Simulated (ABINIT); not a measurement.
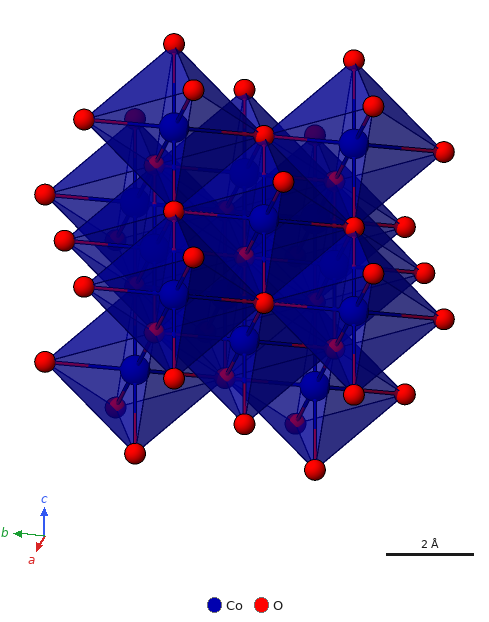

**Figure 1.** The structure as given in the input (polyhedral view of the cell 4 times as large as that of the calculation, set on its symmetry axes, seen at an oblique angle; polyhedra are completed across the faces of the cell). An atom can appear more than once, as a periodic image.

**Run report: CoO, phonon calculation (part 1 of 3)**

System: CoO (Fm-3m, 2 atoms in the cell).
Method: Kohn-Sham DFT of a periodic cell, LDA, PseudoDojo NC SR LDA v0.4.1 standard, spin-polarised (ABINIT 10.8.3).

The structure derives from an entry of the Crystallography Open Database.

## Input file
```
# Datasets
ndtset 2

# Pseudopotentials
pp_dirpath "./"
pseudos "Co.upf, O.upf"

# Structure
acell 3.0143962082 3.0143962082 3.0143962082 Angstrom
rprim
     0.0000000000     0.7071067812     0.7071067812
     0.7071067812     0.0000000000     0.7071067812
     0.7071067812     0.7071067812     0.0000000000
ntypat 2
znucl 27 8
natom 2
typat 1 2
xred
            0.0            0.0            0.0
            1/2            1/2            1/2

# Plane-wave basis
ecut 46.0

# k points
ngkpt 6 6 6
nshiftk 4
shiftk
     0.5000000000     0.5000000000     0.5000000000
     0.5000000000     0.0000000000     0.0000000000
     0.0000000000     0.5000000000     0.0000000000
     0.0000000000     0.0000000000     0.5000000000

# Exchange and correlation
ixc 7

# Bands and occupations
nband 20
occopt 3
tsmear 0.05 eV

# Spin
nsppol 2
spinat
     0.0000000000     0.0000000000     2.0000000000
     0.0000000000     0.0000000000     0.0000000000

# SCF cycle
nstep 80

# Output
prteig 0
prtebands 0
prtwf 0
prtden 0
prtpot 0

# Dataset 1: ground state
kptopt1 1
tolvrs1 1.0e-15
prtwf1 1
tolwfr1 1.0e-14
nbdbuf1 4
nline1 6

# Dataset 2: response at q = 0 to atomic displacements
rfphon2 1
rfatpol2 1 2
rfdir2 1 1 1
getwfk2 1
kptopt2 2
nqpt2 1
qpt2 0.0 0.0 0.0
tolvrs2 1.0e-8
```

## File mrgddb.in
```
merged_DDB
CoO
2
runo_DS1_DDB
runo_DS2_DDB
```

## File anaddb.abi
```
ddb_filepath "merged_DDB"
output_file "anaddb.abo"
outdata_prefix "ana"
asr 1
chneut 0
dipdip 0
dieflag 0
enunit 0
eivec 1
nph1l 1
qph1l 0.0 0.0 0.0 1.0
```

Machine: 1 thread of Arm Neoverse V2, 24 GiB of memory available, shared host.

Command:
```bash
abinit run.abi > log 2>&1
mrgddb < mrgddb.in > mrgddb.log 2>&1
anaddb anaddb.abi > anaddb.log 2>&1
```

## Output
```
.Version 10.8.3 of ABINIT
 DATASET    1 : space group Fm -3 m (#225); Bravais cF (face-center cubic)
================================================================================
 Values of the parameters that define the memory need for DATASET  1.
     intxc =       0    ionmov =       0      iscf =       7    lmnmax =       6
     lnmax =       6     mgfft =      36  mpssoang =       3    mqgrid =    3001
     natom =       2  nloc_mem =       1    nspden =       2   nspinor =       1
    nsppol =       2      nsym =      48    n1xccc =    2501    ntypat =       2
    occopt =       3   xclevel =       1
       mpw =        1958          nfft =       46656          nkpt =          28
================================================================================
================================================================================

 DATASET    2 : space group Fm -3 m (#225); Bravais cF (face-center cubic)
================================================================================
 Values of the parameters that define the memory need for DATASET  2 (RF).
     intxc =       0      iscf =       7    lmnmax =       6     lnmax =       6
     mgfft =      36  mpssoang =       3    mqgrid =    3001     natom =       2
  nloc_mem =       1    nspden =       2   nspinor =       1    nsppol =       2
      nsym =      48    n1xccc =    2501    ntypat =       2    occopt =       3
   xclevel =       1
      nfft =       46656          nkpt =         432
================================================================================
================================================================================

--------------------------------------------------------------------------------
------------- Echo of variables that govern the present computation ------------
--------------------------------------------------------------------------------
 -outvars: echo values of preprocessed input variables --------
            acell      5.6963832685E+00  5.6963832685E+00  5.6963832685E+00 Bohr
              amu      5.89332000E+01  1.59994000E+01
             ecut      4.60000000E+01 Hartree
           getwfk1          0
           getwfk2          1
              ixc           7
           jdtset        1    2
                       outvar_i_n : Printing only first  50 k-points.
           kptopt1          1
           kptopt2          2
         kptrlatt        6   -6    6     -6    6    6     -6   -6    6
          kptrlen      4.83354148E+01
            natom           2
            nband1         20
            nband2         20
           nbdbuf1          4
           nbdbuf2          2
           ndtset           2
            ngfft          36      36      36
             nkpt1         28
             nkpt2        432
            nline1          6
            nline2          4
             nqpt1          0
             nqpt2          1
           nspden           2
           nsppol           2
            nstep          80
             nsym          48
           ntypat           2
                       prtocc : prtvol=0, do not print more k-points.
                       1.000000  1.000000  1.000000  1.000000  1.000000  1.000000
                       1.000000  1.000000  1.000000  1.000000  1.000000  1.000000
                       0.000000  0.000000  0.000000  0.000000  0.000000  0.000000
                       0.000000  0.000000
                       1.000000  1.000000  1.000000  1.000000  1.000000  1.000000
                       1.000000  1.000000  1.000000  1.000000  1.000000  1.000000
                       0.000000  0.000000  0.000000  0.000000  0.000000  0.000000
                       0.000000  0.000000
                       1.000000  1.000000  1.000000  1.000000  1.000000  1.000000
                       1.000000  1.000000  1.000000  1.000000  1.000000  1.000000
                       0.000000  0.000000  0.000000  0.000000  0.000000  0.000000
                       0.000000  0.000000
                       1.000000  1.000000  1.000000  1.000000  1.000000  1.000000
                       1.000000  1.000000  1.000000  1.000000  1.000000  1.000000
                       0.000000  0.000000  0.000000  0.000000  0.000000  0.000000
                       0.000000  0.000000
                       1.000000  1.000000  1.000000  1.000000  1.000000  1.000000
                       1.000000  1.000000  1.000000  1.000000  1.000000  1.000000
                       0.000000  0.000000  0.000000  0.000000  0.000000  0.000000
                       0.000000  0.000000
                       1.000000  1.000000  1.000000  1.000000  1.000000  1.000000
                       1.000000  1.000000  1.000000  1.000000  1.000000  1.000000
                       0.000000  0.000000  0.000000  0.000000  0.000000  0.000000
                       0.000000  0.000000
                       1.000000  1.000000  1.000000  1.000000  1.000000  1.000000
                       1.000000  1.000000  1.000000  1.000000  1.000000  1.000000
                       0.000000  0.000000  0.000000  0.000000  0.000000  0.000000
                       0.000000  0.000000
                       1.000000  1.000000  1.000000  1.000000  1.000000  1.000000
                       1.000000  1.000000  1.000000  1.000000  1.000000  1.000000
                       0.000000  0.000000  0.000000  0.000000  0.000000  0.000000
                       0.000000  0.000000
                       1.000000  1.000000  1.000000  1.000000  1.000000  1.000000
                       1.000000  1.000000  1.000000  1.000000  1.000000  1.000000
                       0.000000  0.000000  0.000000  0.000000  0.000000  0.000000
                       0.000000  0.000000
                       1.000000  1.000000  1.000000  1.000000  1.000000  1.000000
                       1.000000  1.000000  1.000000  1.000000  1.000000  1.000000
                       0.000000  0.000000  0.000000  0.000000  0.000000  0.000000
                       0.000000  0.000000
                       1.000000  1.000000  1.000000  1.000000  1.000000  1.000000
                       1.000000  1.000000  1.000000  1.000000  1.000000  1.000000
                       0.000000  0.000000  0.000000  0.000000  0.000000  0.000000
                       0.000000  0.000000
                       1.000000  1.000000  1.000000  1.000000  1.000000  1.000000
                       1.000000  1.000000  1.000000  1.000000  1.000000  1.000000
                       0.000000  0.000000  0.000000  0.000000  0.000000  0.000000
                       0.000000  0.000000
                       1.000000  1.000000  1.000000  1.000000  1.000000  1.000000
                       1.000000  1.000000  1.000000  1.000000  1.000000  1.000000
                       0.000000  0.000000  0.000000  0.000000  0.000000  0.000000
                       0.000000  0.000000
                       1.000000  1.000000  1.000000  1.000000  1.000000  1.000000
                       1.000000  1.000000  1.000000  1.000000  1.000000  1.000000
                       0.000000  0.000000  0.000000  0.000000  0.000000  0.000000
                       0.000000  0.000000
                       1.000000  1.000000  1.000000  1.000000  1.000000  1.000000
                       1.000000  1.000000  1.000000  1.000000  1.000000  1.000000
                       0.000000  0.000000  0.000000  0.000000  0.000000  0.000000
                       0.000000  0.000000
                       1.000000  1.000000  1.000000  1.000000  1.000000  1.000000
                       1.000000  1.000000  1.000000  1.000000  1.000000  1.000000
                       0.000000  0.000000  0.000000  0.000000  0.000000  0.000000
                       0.000000  0.000000
                       1.000000  1.000000  1.000000  1.000000  1.000000  1.000000
                       1.000000  1.000000  1.000000  1.000000  1.000000  1.000000
                       0.000000  0.000000  0.000000  0.000000  0.000000  0.000000
                       0.000000  0.000000
                       1.000000  1.000000  1.000000  1.000000  1.000000  1.000000
                       1.000000  1.000000  1.000000  1.000000  1.000000  1.000000
                       0.000000  0.000000  0.000000  0.000000  0.000000  0.000000
                       0.000000  0.000000
                       1.000000  1.000000  1.000000  1.000000  1.000000  1.000000
                       1.000000  1.000000  1.000000  1.000000  1.000000  1.000000
                       0.000000  0.000000  0.000000  0.000000  0.000000  0.000000
                       0.000000  0.000000
                       1.000000  1.000000  1.000000  1.000000  1.000000  1.000000
                       1.000000  1.000000  1.000000  1.000000  1.000000  1.000000
                       0.000000  0.000000  0.000000  0.000000  0.000000  0.000000
                       0.000000  0.000000
                       1.000000  1.000000  1.000000  1.000000  1.000000  1.000000
                       1.000000  1.000000  1.000000  1.000000  1.000000  1.000000
                       0.000000  0.000000  0.000000  0.000000  0.000000  0.000000
                       0.000000  0.000000
                       1.000000  1.000000  1.000000  1.000000  1.000000  1.000000
                       1.000000  1.000000  1.000000  1.000000  1.000000  1.000000
                       0.000000  0.000000  0.000000  0.000000  0.000000  0.000000
                       0.000000  0.000000
                       1.000000  1.000000  1.000000  1.000000  1.000000  1.000000
                       1.000000  1.000000  1.000000  1.000000  1.000000  1.000000
                       0.000000  0.000000  0.000000  0.000000  0.000000  0.000000
                       0.000000  0.000000
                       1.000000  1.000000  1.000000  1.000000  1.000000  1.000000
                       1.000000  1.000000  1.000000  1.000000  1.000000  1.000000
                       0.000000  0.000000  0.000000  0.000000  0.000000  0.000000
                       0.000000  0.000000
                       1.000000  1.000000  1.000000  1.000000  1.000000  1.000000
                       1.000000  1.000000  1.000000  1.000000  1.000000  1.000000
                       0.000000  0.000000  0.000000  0.000000  0.000000  0.000000
                       0.000000  0.000000
                       1.000000  1.000000  1.000000  1.000000  1.000000  1.000000
                       1.000000  1.000000  1.000000  1.000000  1.000000  1.000000
                       0.000000  0.000000  0.000000  0.000000  0.000000  0.000000
                       0.000000  0.000000
                       1.000000  1.000000  1.000000  1.000000  1.000000  1.000000
                       1.000000  1.000000  1.000000  1.000000  1.000000  1.000000
                       0.000000  0.000000  0.000000  0.000000  0.000000  0.000000
                       0.000000  0.000000
                       1.000000  1.000000  1.000000  1.000000  1.000000  1.000000
                       1.000000  1.000000  1.000000  1.000000  1.000000  1.000000
                       0.000000  0.000000  0.000000  0.000000  0.000000  0.000000
                       0.000000  0.000000
                       1.000000  1.000000  1.000000  1.000000  1.000000  1.000000
                       1.000000  1.000000  1.000000  1.000000  1.000000  1.000000
                       0.000000  0.000000  0.000000  0.000000  0.000000  0.000000
                       0.000000  0.000000
                       1.000000  1.000000  1.000000  1.000000  1.000000  1.000000
                       1.000000  1.000000  1.000000  1.000000  1.000000  1.000000
                       0.000000  0.000000  0.000000  0.000000  0.000000  0.000000
                       0.000000  0.000000
                       1.000000  1.000000  1.000000  1.000000  1.000000  1.000000
                       1.000000  1.000000  1.000000  1.000000  1.000000  1.000000
                       0.000000  0.000000  0.000000  0.000000  0.000000  0.000000
                       0.000000  0.000000
                       1.000000  1.000000  1.000000  1.000000  1.000000  1.000000
                       1.000000  1.000000  1.000000  1.000000  1.000000  1.000000
                       0.000000  0.000000  0.000000  0.000000  0.000000  0.000000
                       0.000000  0.000000
                       1.000000  1.000000  1.000000  1.000000  1.000000  1.000000
                       1.000000  1.000000  1.000000  1.000000  1.000000  1.000000
                       0.000000  0.000000  0.000000  0.000000  0.000000  0.000000
                       0.000000  0.000000
```
